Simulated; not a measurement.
# Sr: 5 runs along one coordinate

System: Sr (1 atom in the cell).
Method: Kohn-Sham DFT of a periodic cell, PBEsol, all-electron LAPW, scalar-relativistic, no spin polarisation.

The 5 runs differ only in the geometry, by a strain of the cell at fixed fractional positions. Against run 3, the strain is εxx = η and εyy = η. The structure derives from an entry of the Crystallography Open Database.

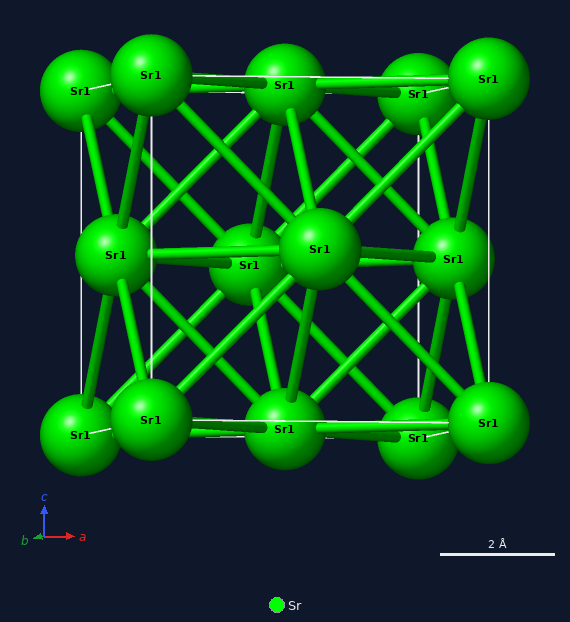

Figure 1. The structure of run 3 (ball-and-stick view of the cell 4 times as large as that of the calculation, set on its symmetry axes, seen at an oblique angle; atoms are numbered from 1 in the order of the input).

**Input of run 3**
```yaml
crystal:
  lattice:
    - [0.0, 3.04235, 3.04235]
    - [3.04235, 0.0, 3.04235]
    - [3.04235, 3.04235, 0.0]
  atoms:
    - { symbol: Sr, position: [0.0, 0.0, 0.0] }
kpoints:
  mp_grid: { grid: [8, 8, 8] }
scf:
  occupations: { method: fermi_dirac, width: 0.05 }
hamiltonian:
  xc: pbesol
  pseudopotentials: { kind: all_electron, lapw: { basis_error: 0.001 } }
output:
  forces: true
  stress: true
  eigenvalues: true
```

Command:
```bash
dft run input.yaml --threads 1 --pin off --max-ram 3072MiB --backend cpu --events-out ev --progress --plain --runs-dir out
```

Run 4 differs from it as follows:
```diff
-    - [0.0, 3.04235, 3.04235]
-    - [3.04235, 0.0, 3.04235]
-    - [3.04235, 3.04235, 0.0]
+    - [0.0, 3.103197, 3.04235]
+    - [3.103197, 0.0, 3.04235]
+    - [3.103197, 3.103197, 0.0]
```

**Results, with one run withheld**

| run | strain parameter η (%) | free energy per atom, from the lowest run given (meV) | pressure (GPa) |
| --- | --- | --- | --- |
| 1 | −4.0000 | 0.00 | −0.02 |
| 2 | −2.0000 | 2.58 | −0.49 |
| 3 | 0.0000 | 12.04 | −0.90 |
| 4 | 2.0000 | ? | ? |
| 5 | 4.0000 | 48.39 | −1.52 |

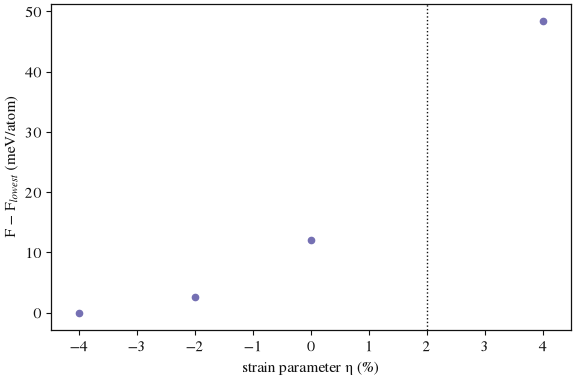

Figure 2. Free energy per atom of the runs given; the dotted line marks run 4.

Fit the runs given and predict run 4.

A quadratic polynomial in the coordinate, fitted to the 4 runs given, misses them by at most 0.23 meV per atom. With x = η + 0.5000, it reads F = 9.0254 + 5.2945 x + 0.76881 x² (meV per atom). At run 4 it gives 27.07 meV per atom, and the run itself gives 27.58. The fit has its minimum at η = −3.9433 %. So low a polynomial doesn't follow these energies more closely.

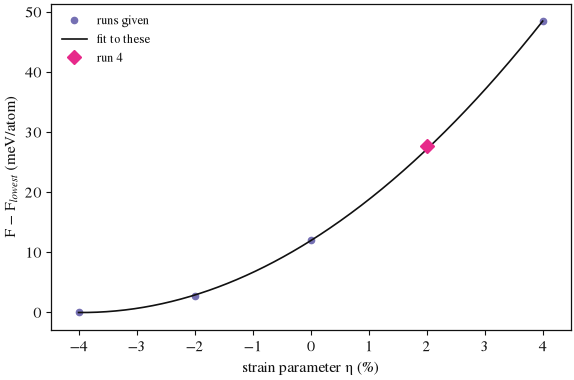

Figure 3. The fit and the withheld run.

**Output, shortened to warnings, some set-up lines, iterations and results (run 4)**
```
Basis set: ecut = 67.57299155125868 eV, 65 PW (Γ), exchange–correlation at level 2
Symmetry: 16 space group operations
k-points: 59 of 512
Initial density: superposition of atomic densities (chi_scale 0.1, normalization cell)
[...]
SCF iter   1: F=—  HF=-86467.088778 eV  |F-HF|=—  |Δ(HF+E_count)|=         —  Δρ=3.01e-3  dr2=1.20e-2  ethr=1.21e-4  ⟨swp⟩=3.6  Hψ=4244  notcnv=0
SCF iter   2: F=—  HF=-86467.092263 eV  |F-HF|=—  |Δ(HF+E_count)|=   3.49e-3  Δρ=2.24e-3  dr2=7.06e-3  ethr=1.20e-4  ⟨swp⟩=2.0  Hψ=1675  notcnv=0
SCF iter   3: F=—  HF=-86467.093721 eV  |F-HF|=—  |Δ(HF+E_count)|=   1.46e-3  Δρ=6.90e-4  dr2=7.79e-4  ethr=7.06e-5  ⟨swp⟩=2.0  Hψ=1676  notcnv=0
SCF iter   4: F=—  HF=-86467.093744 eV  |F-HF|=—  |Δ(HF+E_count)|=   2.30e-5  Δρ=1.69e-4  dr2=4.36e-5  ethr=4.37e-7  ⟨swp⟩=2.0  Hψ=2758  notcnv=0
SCF iter   5: F=—  HF=-86467.093685 eV  |F-HF|=—  |Δ(HF+E_count)|=   5.92e-5  Δρ=7.45e-5  dr2=5.72e-6  ethr=4.36e-7  ⟨swp⟩=2.0  Hψ=1674  notcnv=0
SCF iter   6: F=—  HF=-86467.093685 eV  |F-HF|=—  |Δ(HF+E_count)|=   1.64e-8  Δρ=2.98e-5  dr2=9.78e-7  ethr=5.72e-8  ⟨swp⟩=2.0  Hψ=1674  notcnv=0
SCF iter   7: F=-86467.093685 eV  HF=-86467.093685 eV  |F-HF|=7.90e-9  |Δ(HF+E_count)|=   1.60e-8  Δρ=4.72e-6  dr2=2.12e-8  ethr=9.78e-9  ⟨swp⟩=2.0  Hψ=1674  notcnv=0
SCF 1 converged in 7 iterations: F = -86467.093685 eV  dr2 = 2.12e-8
SCF converged after 7 iterations
Free energy (F): -86467.093685 eV
Harris-Foulkes:  -86467.093685 eV  (|F-HF|=7.90e-9)
Internal energy: -86467.083947 eV  (E = F + TS)
E sigma→0 (E₀):  -86467.088816 eV
Entropy (-TS):   -0.009737 eV (-9.737 meV/atom)
Fermi energy:    5.373038 eV
--- Per-component energies (eV) ---
  E_band       = -133.493213
  E_kinetic    = 89023.864023
  E_xc         = -2808.587686
  E_electrostatic = -172682.360285  (all electrons and nuclei)
  E_smearing   = -0.009737  (= −TS)
  E_closure    = 0.000000  (closes the sum)
  E_atoms      = -86465.300749  (free atoms, spherical and without spin; not in F)
  Σ components = -86467.093685   (vs F -86467.093685, Δ=0.00e0)
  Basis errors (estimates in eV, not in F): energy 2.8e-4 per atom: plane waves 2.8e-4 (1.4e-4 summed), levels above the bands 7.4e-33, relativity 1.1e-8, radial functions 4.9e-6, core shells 1.6e-6; eigenvalues (radial functions only) 9.7e-7; not estimated: angular momenta, meshes, grids; target …
--- Forces (eV/Å), atoms counted from 1 ---
  atom   1  Sr    -0.00000000     0.00000000     0.00000000
  max |Σ_I F_I| component: 1.23e-32 eV/Å
--- Stress (GPa, compression-positive) ---
       -1.273950       0.000000       0.000000
        0.000000      -1.273950       0.000000
        0.000000       0.000000      -1.165640
  P = ⅓ Tr σ = -1.2378 GPa (-12.378 kbar)
```

Time and hardware: 5 timed runs behind this (PBEsol single point) took 1.7 to 3 s of wall time each (median 2.4 s), on one thread of Arm Neoverse V1. The hosts were shared, and the program was a development build.
